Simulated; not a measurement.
# Run report: TlCrTe2, single-point calculation

- system: TlCrTe2 (P-3m1, 4 atoms in the cell)
- method: DFT PBE, spin-orbit coupling, plane waves, PAW

The structure derives from a Materials Project entry. It belongs to a series of runs on one base structure; here: spin-orbit coupling, moments along [1, 1, 0].

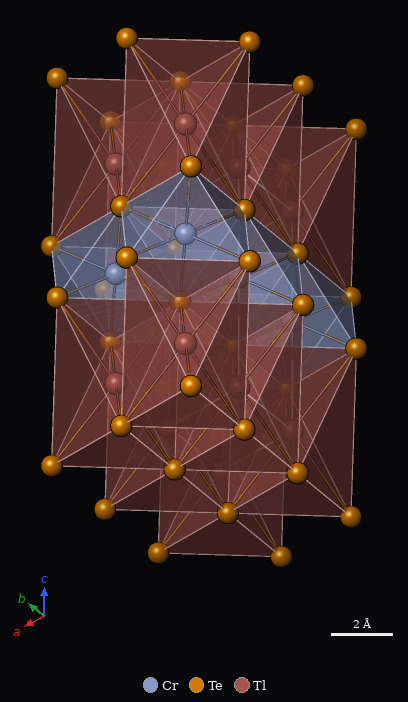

**Figure 1.** The input geometry (polyhedral view of the cell of the calculation, repeated 1 × 2 × 1, seen at an oblique angle; polyhedra are completed across the faces of the cell). An atom can appear more than once, as a periodic image.

Input file
```yaml
crystal:
  lattice:
    - [4.1092172272, 0.0, 0.0]
    - [-2.0546086136, 3.5586865084, 0.0]
    - [0.0, 0.0, 7.9512680719]
  atoms:
    - { symbol: Cr, position: [0.0, 0.0, 0.5], spin: 3.39, spin_axis: [1.0, 1.0, 0.0] }
    - { symbol: Te, position: [0.6666666667, 0.3333333333, 0.6803691504] }
    - { symbol: Te, position: [0.3333333333, 0.6666666667, 0.3196308496] }
    - { symbol: Tl, position: [0.0, 0.0, 0.0] }
basis:
  ecutwfc: 420
  ecutrho_ratio: 4
kpoints:
  mp_grid: { grid: [10, 10, 4] }
hamiltonian:
  xc: pbe
scf:
  occupations: { method: gaussian, width: 0.05 }
  lower_state_search: "off"
  convergence: { dr2_threshold: 1.0e-09 }
output:
  forces: true
  stress: true
  eigenvalues: true
  populations: true
magnetization:
  noncollinear: true
  spin_orbit: true
checkpoint:
  read: start.run
  write: ck
  compress: false
  write_wavefunctions: false
  write_every: 100000
```

Run as:
```bash
dft run input.yaml --threads 4 --pin off --max-ram 9216MiB --backend cpu --events-out ev --progress --plain --runs-dir out
```

Log
```
Warning: output.stress: scf.convergence.dr2_threshold = 1e-9 eV is looser than the 4e-10 eV advised for a printed stress (1e-10 eV for each atom of the cell: 4). What an SCF threshold leaves in a stress goes as its square root, and in the free energy as the threshold itself, and one threshold admits the most on a small cell: of the crystals measured, under no hybrid functional and no lock of the moments, on runs that ended without the residual-converged pass, on stresses that held no estimate of that error, the worst erred by over 100 MPa in a component at 1e-7 eV an atom and by under 5 at 1e-10. Set scf.convergence.dr2_threshold to 4e-10 eV or tighter. The threshold is an SCF's pass mark: one that does not reach it within its budget of iterations ends unconverged, or closes short of it on a stop that the run arms, and scf.convergence.dr2_threshold's page says what that costs each kind of run
Warning: checkpoint.read: spin treatment differs: saved collinear, current noncollinear; the saved charge density seeds this run and the saved magnetisation is carried along the axis that this deck's starting moments share; the saved density holds an absolute magnetisation of 3.8e0 μB; saved orbitals and DFT+U occupations are not carried; the saved PAW projector densities are carried along that axis
Engine: dft, aarch64-unknown-linux-gnu
Pseudopotentials: kind: paw_fr
Pseudopotential: Cr, paw_fr, valence charge 14, recommended cutoff 420 eV (normal), Cr.paw#standard-fr
Pseudopotential: Te, paw_fr, valence charge 16, recommended cutoff 420 eV (normal), Te.paw#standard-fr
Pseudopotential: Tl, paw_fr, valence charge 13, recommended cutoff 420 eV (normal), Tl.paw#standard-fr
Functional definition: PBE
  parameter kappa = 0.804
  parameter beta = 0.06672455060314922
  exchange = pbe_x(kappa = kappa, mu = beta*pi^2/3)
  correlation = pbe_c(beta = beta)
Crystal: 4 atoms, lattice volume = 116.275 Å³
Basis set: ecut = 420 eV, 2259 PW (Γ), exchange–correlation on 60×60×108 points (8 copies of the dense FFT grid, shifted against one another)
Bands: 72, of which v1, the nominal top of the filled ones, is band 59 counted from 1 (58 counted from 0)
Symmetry: 2 space group operations
Magnetic group: BNS 2.4 (UNI 4), of the structure as read, at distance tolerance 4.9e-5 Å
k-points: 204 of 400
Projection manifold: j_resolved (fully-relativistic pseudo-atomic orbitals)
Non-local potential: Cr, projectors of the file, l = 0: 3, l = 1: 4, l = 2: 6, l = 3: 2
Non-local potential: Te, projectors of the file, l = 0: 2, l = 1: 4, l = 2: 4, l = 3: 4
Non-local potential: Tl, projectors of the file, l = 0: 2, l = 1: 4, l = 2: 4, l = 3: 2
PAW form: soft (Blöchl's): semilocal exchange-correlation on the pseudo side does not see the compensation charge
PAW one-centre angular grid: Cr, 590 points (default); XC on 64 Gauss nodes
PAW one-centre angular grid: Te, 590 points (default); XC on 64 Gauss nodes
PAW one-centre angular grid: Tl, 590 points (default); XC on 64 Gauss nodes
Initial density: read from a saved state, or passed on in memory by an earlier SCF of this step, an earlier step, the calling program or the single point that the run made first
Starting moments: Σ|m| = 3.39 μB on 1 of 4 sites; this step starts from the density that it was given
Initial wavefunctions: pseudopotential atomic-orbital guess
Functional: x = pbe(κ = 0.804, μ = 0.2195149727645171), c = pbe(β = 0.06672455060314922)
iter 1 solved again at ethr=2.88e-5 eV; its pass at ethr=3.10e-3 eV (dr2=1.70e-2 eV) is discarded
SCF iter   1: F=—  HF=-28824.090699 eV  |F-HF|=—  |Δ(HF+E_count)|=         —  Δρ=3.80e-3  dr2=1.31e-2  dr2_m=4.50e-4  ethr=2.88e-5  |M|=3.07e0 ∫|m|=3.79e0 μB  |m|>n=0.0e0 m-floor=0.0e0 τ_xc=9.6e-16 mc-row=0.0e0  β_m=0.30  ⟨swp⟩=2.7  Hψ=95713  notcnv=0
preconditioner: auto → Kerker (q_TF=auto, 2.437 Å⁻¹)  [metal: Δε(μ)=0.016 eV  Ē_g=8.934 eV  σ=0.050 eV  W_gap=0.18  n_scr=36 (ndim 8)  ℏωp=19.2 eV  f_vac=0.028  D(μ)=2.01/eV (n_scr^D=10)]
spin=Noncollinear: Kerker preconditioning applied to the charge; magnetization (m_x, m_y, m_z) channels mix plain (no charge-response kernel on spin).
SCF iter   2: F=—  HF=-28824.089546 eV  |F-HF|=—  |Δ(HF+E_count)|=   1.15e-3  Δρ=2.56e-3  dr2=8.81e-3  dr2_m=1.26e-4  ethr=2.23e-5  |M|=3.06e0 ∫|m|=3.78e0 μB  |m|>n=0.0e0 m-floor=0.0e0 τ_xc=2.4e-3 mc-row=0.0e0  β_m=0.54  ⟨swp⟩=1.0  Hψ=14688  notcnv=0
SCF iter   3: F=—  HF=-28824.088619 eV  |F-HF|=—  |Δ(HF+E_count)|=   9.27e-4  Δρ=1.78e-3  dr2=4.72e-3  dr2_m=2.65e-4  ethr=1.49e-5  |M|=3.07e0 ∫|m|=3.79e0 μB  |m|>n=0.0e0 m-floor=0.0e0 τ_xc=7.6e-3 mc-row=0.0e0  β_m=0.46  ⟨swp⟩=2.1  Hψ=18282  notcnv=0
SCF iter   4: F=—  HF=-28824.087994 eV  |F-HF|=—  |Δ(HF+E_count)|=   6.26e-4  Δρ=5.15e-4  dr2=1.60e-3  dr2_m=7.65e-6  ethr=8.01e-6  |M|=3.06e0 ∫|m|=3.79e0 μB  |m|>n=0.0e0 m-floor=0.0e0 τ_xc=1.1e-2 mc-row=0.0e0  β_m=0.57  ⟨swp⟩=2.0  Hψ=17667  notcnv=0
SCF iter   5: F=—  HF=-28824.087802 eV  |F-HF|=—  |Δ(HF+E_count)|=   1.92e-4  Δρ=1.75e-4  dr2=1.57e-4  dr2_m=4.94e-7  ethr=2.72e-6  |M|=3.06e0 ∫|m|=3.79e0 μB  |m|>n=0.0e0 m-floor=0.0e0 τ_xc=1.3e-2 mc-row=0.0e0  β_m=0.67  ⟨swp⟩=1.5  Hψ=14999  notcnv=0
SCF iter   6: F=—  HF=-28824.087789 eV  |F-HF|=—  |Δ(HF+E_count)|=   1.31e-5  Δρ=6.54e-5  dr2=1.01e-5  dr2_m=2.36e-7  ethr=2.66e-7  |M|=3.06e0 ∫|m|=3.79e0 μB  |m|>n=0.0e0 m-floor=0.0e0 τ_xc=1.3e-2 mc-row=0.0e0  β_m=0.83  ⟨swp⟩=2.0  Hψ=17295  notcnv=0
SCF iter   7: F=—  HF=-28824.087782 eV  |F-HF|=—  |Δ(HF+E_count)|=   6.93e-6  Δρ=2.54e-5  dr2=1.64e-6  dr2_m=6.16e-8  ethr=1.71e-8  |M|=3.06e0 ∫|m|=3.79e0 μB  |m|>n=0.0e0 m-floor=0.0e0 τ_xc=1.3e-2 mc-row=0.0e0  β_m=0.92  ⟨swp⟩=2.0  Hψ=18665  notcnv=0
SCF iter   8: F=—  HF=-28824.087837 eV  |F-HF|=—  |Δ(HF+E_count)|=   5.54e-5  Δρ=1.94e-5  dr2=5.60e-7  dr2_m=2.44e-8  ethr=2.79e-9  |M|=3.06e0 ∫|m|=3.79e0 μB  |m|>n=0.0e0 m-floor=0.0e0 τ_xc=1.3e-2 mc-row=0.0e0  β_m=0.96  ⟨swp⟩=2.1  Hψ=20717  notcnv=0
SCF iter   9: F=—  HF=-28824.087837 eV  |F-HF|=—  |Δ(HF+E_count)|=   1.49e-8  Δρ=5.92e-6  dr2=5.30e-8  dr2_m=3.18e-9  ethr=9.49e-10  |M|=3.06e0 ∫|m|=3.79e0 μB  |m|>n=0.0e0 m-floor=0.0e0 τ_xc=1.3e-2 mc-row=0.0e0  β_m=0.98  ⟨swp⟩=2.0  Hψ=17867  notcnv=0
SCF iter  10: F=—  HF=-28824.087837 eV  |F-HF|=—  |Δ(HF+E_count)|=   1.45e-9  Δρ=2.66e-6  dr2=1.03e-8  dr2_m=8.17e-10  ethr=8.98e-11  |M|=3.06e0 ∫|m|=3.79e0 μB  |m|>n=0.0e0 m-floor=0.0e0 τ_xc=1.3e-2 mc-row=0.0e0  β_m=0.98  ⟨swp⟩=1.0  Hψ=14696  notcnv=0
SCF iter  11: F=—  HF=-28824.087837 eV  |F-HF|=—  |Δ(HF+E_count)|=  3.06e-10  Δρ=1.83e-6  dr2=4.87e-9  dr2_m=3.84e-10  ethr=1.74e-11  |M|=3.06e0 ∫|m|=3.79e0 μB  |m|>n=0.0e0 m-floor=0.0e0 τ_xc=1.3e-2 mc-row=0.0e0  β_m=0.93  ⟨swp⟩=2.2  Hψ=26325  notcnv=0
iter 12 met the thresholds in force, and the SCF goes on: an eigenvalue changes by 0.10 meV, over its tolerance of 0.05 meV (output.eigenvalues, Limitations)
SCF iter  12: F=-28824.087837 eV  HF=-28824.087837 eV  |F-HF|=1.89e-10  |Δ(HF+E_count)|=  4.15e-10  Δρ=6.32e-7  dr2=2.74e-10  dr2_m=1.73e-10  ethr=1.69e-12  |M|=3.06e0 ∫|m|=3.79e0 μB  |m|>n=0.0e0 m-floor=0.0e0 τ_xc=1.3e-2 mc-row=0.0e0  β_m=0.96  ⟨swp⟩=3.4  Hψ=46690  notcnv=0
iter 13 met the thresholds in force, and the SCF goes on: an eigenvalue changes by 0.054 meV, over its tolerance of 0.053 meV (output.eigenvalues, Limitations)
SCF iter  13: F=-28824.087837 eV  HF=-28824.087837 eV  |F-HF|=4.73e-11  |Δ(HF+E_count)|=  2.07e-10  Δρ=5.91e-7  dr2=7.84e-11  dr2_m=1.68e-10  ethr=1.00e-12  |M|=3.06e0 ∫|m|=3.79e0 μB  |m|>n=0.0e0 m-floor=0.0e0 τ_xc=1.3e-2 mc-row=0.0e0  β_m=1.00  ⟨swp⟩=2.2  Hψ=44548  notcnv=0
Mixer restart at iter 13: flushing history
SCF iter  14: F=-28824.087837 eV  HF=-28824.087837 eV  |F-HF|=5.54e-9  |Δ(HF+E_count)|=  5.78e-10  Δρ=1.84e-6  dr2=5.79e-9  dr2_m=5.02e-10  ethr=1.00e-12  |M|=3.06e0 ∫|m|=3.79e0 μB  |m|>n=0.0e0 m-floor=0.0e0 τ_xc=1.3e-2 mc-row=0.0e0  β_m=1.00  ⟨swp⟩=2.0  Hψ=26745  notcnv=0  κ⁻¹=1.0e0(r=1)
SCF iter  15: F=-28824.087837 eV  HF=-28824.087837 eV  |F-HF|=1.09e-11  |Δ(HF+E_count)|=  5.60e-10  Δρ=7.58e-7  dr2=5.60e-11  dr2_m=3.15e-10  ethr=1.00e-12  |M|=3.06e0 ∫|m|=3.79e0 μB  |m|>n=0.0e0 m-floor=0.0e0 τ_xc=1.3e-2 mc-row=0.0e0  ⟨swp⟩=2.3  Hψ=53988  notcnv=0
SCF 1 converged in 15 iterations: F = -28824.087837 eV  dr2 = 5.60e-11
  greatest PAW one-centre occupation: 1.000 electrons in one spin orbital (limit 2), on the Cr atom at site 0 (counted from 0), in its partial waves of l = 0
```

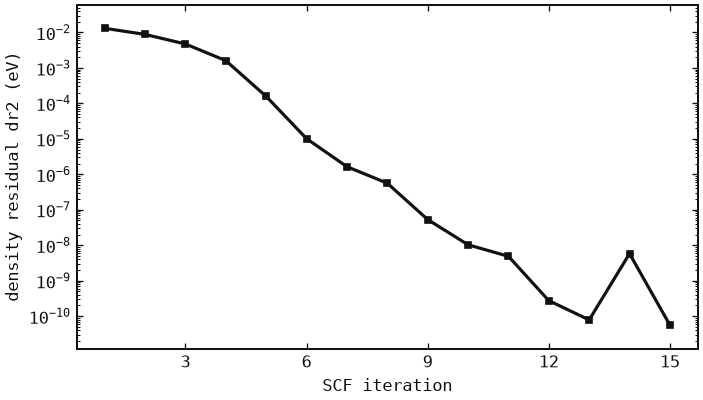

**Figure 2.** Convergence of the self-consistent field: density residual dr2 against the SCF iteration. The residual comes down, with one marked jump up, by a factor of about 70, at step 14.

```
SCF converged after 15 iterations
an eigenvalue changed by more than its tolerance at an iteration that met the thresholds in force, so the SCF went on 2 times, its first undamped step at iteration 13: the last check found none over its tolerance
Magnetization: |M| = 3.0641 μB,  M = (+2.1665, +2.1668, +0.0012) μB
Absolute magnetization: 3.7959 μB (∫|m|, with the PAW one-centre terms)
  site 0: m = (+2.1887, +2.1890, +0.0001) μB, |m| = 3.0955 μB  (R = 1.14 Å)
  site 1: m = (-0.0773, -0.0773, +0.0002) μB, |m| = 0.1094 μB  (R = 1.14 Å)
  site 2: m = (-0.0773, -0.0773, +0.0002) μB, |m| = 0.1094 μB  (R = 1.14 Å)
  site 3: m = (-0.0047, -0.0047, +0.0003) μB, |m| = 0.0067 μB  (R = 1.43 Å)
Free energy (F): -28824.087837 eV
Harris-Foulkes:  -28824.087837 eV  (|F-HF|=1.09e-11)
Internal energy: -28824.085393 eV  (E = F + TS)
E sigma→0 (E₀):  -28824.086615 eV
Entropy (-TS):   -0.002444 eV (-0.611 meV/atom)
Fermi energy:    9.478599 eV
--- Per-component energies (eV) ---
  E_band       = -781.775068
  E_kinetic    = 1035.366489
  E_local      = -5917.183871  (includes V_loc(G=0)·N_el)
  E_nonlocal   = -219.108749
  E_hartree    = 3060.815387
  E_xc         = -617.910247
  E_vxc        = -526.939315  (∫ρ·V_xc dr)
  E_paw        = -20729.026130  (= ΣΔE_a)
  E_vpaw       = -1275.540248  (= ΣTr[D̂ρ^β])
  E_aug_tail   = 0.000025  (compensation charges beyond the density's cutoff)
  E_ewald      = -5437.038298
  E_smearing   = -0.002444  (= −TS)
  E_closure    = 0.000000  (closes the sum)
  Σ components = -28824.087837   (vs F -28824.087837, Δ=0.00e0)
--- Forces (eV/Å), atoms counted from 1 ---
  atom   1  Cr     0.00000000     0.00000000     0.00000000
  atom   2  Te    -0.00032809     0.00005088     0.03271733
  atom   3  Te     0.00032809    -0.00005088    -0.03271733
  atom   4  Tl     0.00000000     0.00000000     0.00000000
  max |Σ_I F_I| component: 0.00e0 eV/Å
--- Stress (GPa, compression-positive) ---
        0.037117      -0.003953       0.010933
       -0.003980       0.036832       0.000109
        0.010924       0.000100       0.116605
  P = ⅓ Tr σ = 0.0635 GPa (0.635 kbar)
--- Band table (eV; the first three rows and the last of 204) ---
  k-point 0: bands = ["-63.4778", "-60.3208", "-35.2621", "-34.9309", "-34.5092", "-31.9968", "-31.6723", "-31.3983", "-28.0879", "-28.0841", "-28.0789", "-28.0752", "-28.0654", "-28.0648", "-28.0627", "-28.0620", "-26.6289", "-26.6256", "-26.6207", "-26.6161", "-26.6134", "-26.6088", "-26.6070", "-26.6043", "-26.5954", "-26.5951", "-26.5933", "-26.5926", "-3.2904", "-3.2903", "-3.2684", "-3.2655", "-2.8515", "-2.8371", "-1.5487", "-1.4408", "-1.1335", "-1.1334", "-1.0729", "-1.0714", "-1.0531", "-1.0530", "2.2152", "2.2677", "6.3200", "6.3432", "6.6538", "7.0667", "7.2850", "7.3881", "7.6148", "7.7081", "7.8052", "7.8062", "8.5870", "8.9094", "8.9206", "9.4399", "9.4401", "10.5904", "10.5909", "11.0336", "11.0839", "11.1197", "12.3708", "12.3722", "12.6635", "12.8168", "13.4122", "13.5255", "14.7852", "14.7870"]
  k-point 1: bands = ["-63.4778", "-60.3208", "-35.2621", "-34.9309", "-34.5092", "-31.9968", "-31.6723", "-31.3983", "-28.0879", "-28.0841", "-28.0789", "-28.0753", "-28.0654", "-28.0648", "-28.0627", "-28.0620", "-26.6289", "-26.6256", "-26.6207", "-26.6161", "-26.6134", "-26.6088", "-26.6070", "-26.6043", "-26.5954", "-26.5951", "-26.5933", "-26.5926", "-3.2903", "-3.2903", "-3.2604", "-3.2579", "-2.8141", "-2.8002", "-1.6678", "-1.5678", "-1.1334", "-1.1333", "-1.0654", "-1.0621", "-1.0530", "-1.0529", "2.5584", "2.5893", "5.5772", "5.8006", "6.3912", "6.4121", "7.2641", "7.2735", "7.8005", "7.8026", "8.1858", "8.5494", "8.6562", "9.4041", "9.4746", "9.4816", "9.5098", "10.5830", "10.5834", "11.0124", "11.0428", "11.0898", "12.2792", "12.2913", "12.5310", "12.6717", "13.2523", "13.4748", "13.9623", "14.1336"]
  k-point 2: bands = ["-63.4778", "-60.3208", "-35.2621", "-34.9309", "-34.5092", "-31.9968", "-31.6723", "-31.3983", "-28.0879", "-28.0841", "-28.0789", "-28.0753", "-28.0653", "-28.0648", "-28.0627", "-28.0621", "-26.6289", "-26.6257", "-26.6207", "-26.6161", "-26.6134", "-26.6088", "-26.6070", "-26.6043", "-26.5954", "-26.5951", "-26.5933", "-26.5926", "-3.2903", "-3.2902", "-3.2531", "-3.2508", "-2.7686", "-2.7559", "-1.7869", "-1.6916", "-1.1334", "-1.1332", "-1.0606", "-1.0569", "-1.0528", "-1.0525", "3.0238", "3.0399", "4.7762", "5.0153", "6.3759", "6.3850", "7.2500", "7.2577", "7.7973", "7.7991", "8.2710", "8.7130", "8.7242", "9.5199", "9.5202", "10.2627", "10.3662", "10.5740", "10.5746", "10.9835", "11.0000", "11.0638", "11.9385", "12.1161", "12.2880", "12.3347", "13.1090", "13.4037", "13.8136", "13.9005"]
  k-point 203: bands = ["-63.4776", "-60.3206", "-35.2633", "-34.9318", "-34.5105", "-31.9982", "-31.6734", "-31.3997", "-28.0860", "-28.0856", "-28.0770", "-28.0768", "-28.0637", "-28.0631", "-28.0630", "-28.0620", "-26.6274", "-26.6261", "-26.6187", "-26.6175", "-26.6115", "-26.6111", "-26.6060", "-26.6040", "-26.5933", "-26.5928", "-26.5923", "-26.5922", "-3.2862", "-3.2833", "-3.2598", "-3.2586", "-1.7050", "-1.6300", "-1.3573", "-1.2782", "-1.1115", "-1.1105", "-1.0312", "-1.0304", "-0.9018", "-0.8776", "3.4190", "3.4210", "4.1024", "4.3720", "6.2554", "6.4615", "6.5032", "6.5285", "6.8461", "7.3069", "7.3291", "7.3969", "7.6884", "7.7520", "7.7768", "8.0060", "8.0507", "9.3752", "9.5360", "10.3754", "10.4727", "10.7723", "11.0001", "11.0270", "11.6798", "11.9300", "13.1759", "13.2944", "13.4355", "13.7723"]
--- Löwdin populations: 4 sites ---
  site symbol       q [e]
     0     Cr     13.5212
     1     Te     16.1296
     2     Te     16.1296
     3     Tl     13.0326
  spilling = 0.003171 (of n_electrons = 59.000000)
```

File populations.tsv
```
# site	symbol	l	j	q
# orbitals = lowdin
# n_electrons = 59.000000
# spilling = 0.003171
0	Cr	0_3S	0.5	1.994985
0	Cr	0_4S	0.5	0.581380
0	Cr	1_3P	0.5	1.998949
0	Cr	1_3P	1.5	3.997732
0	Cr	2_3D	1.5	2.032986
0	Cr	2_3D	2.5	2.915176
1	Te	0_5S	0.5	1.775323
1	Te	1_5P	0.5	1.539888
1	Te	1_5P	1.5	2.816416
1	Te	2_4D	1.5	3.999195
1	Te	2_4D	2.5	5.998743
2	Te	0_5S	0.5	1.775323
2	Te	1_5P	0.5	1.539888
2	Te	1_5P	1.5	2.816416
2	Te	2_4D	1.5	3.999195
2	Te	2_4D	2.5	5.998743
3	Tl	0_6S	0.5	1.878038
3	Tl	1_6P	0.5	0.438119
3	Tl	1_6P	1.5	0.724463
3	Tl	2_5D	1.5	3.997402
3	Tl	2_5D	2.5	5.994577
```

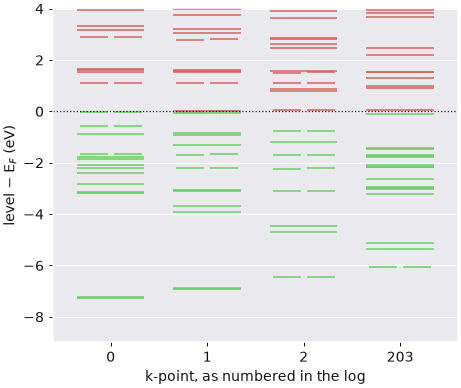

**Figure 3.** Kohn–Sham levels near the Fermi level (dotted) at the few k-points that the log prints; levels within 0.02 eV of each other stand side by side. The system is metallic on the full mesh.

Results in brief

```csv
quantity,value
outcome,converged
space group (tolerance 0.01 Å),P-3m1 (164)
electrons treated,59
free energy,−28824.0878 eV
Fermi energy,9.479 eV
gap on the k-point mesh,none (metallic)
net moment of the cell,3.06 μB
integrated absolute moment,3.80 μB
pressure,0.06 GPa
largest force (length of the vector),0.033 eV/Å
hardware,"4 threads of Arm Neoverse V2, 24 GiB of memory available, shared host"
wall time,3.7 min (CPU time 14 min)
peak memory,2.9 GiB
```

Remarks

Warnings of the run: the SCF threshold is looser than advised for the printed stress.
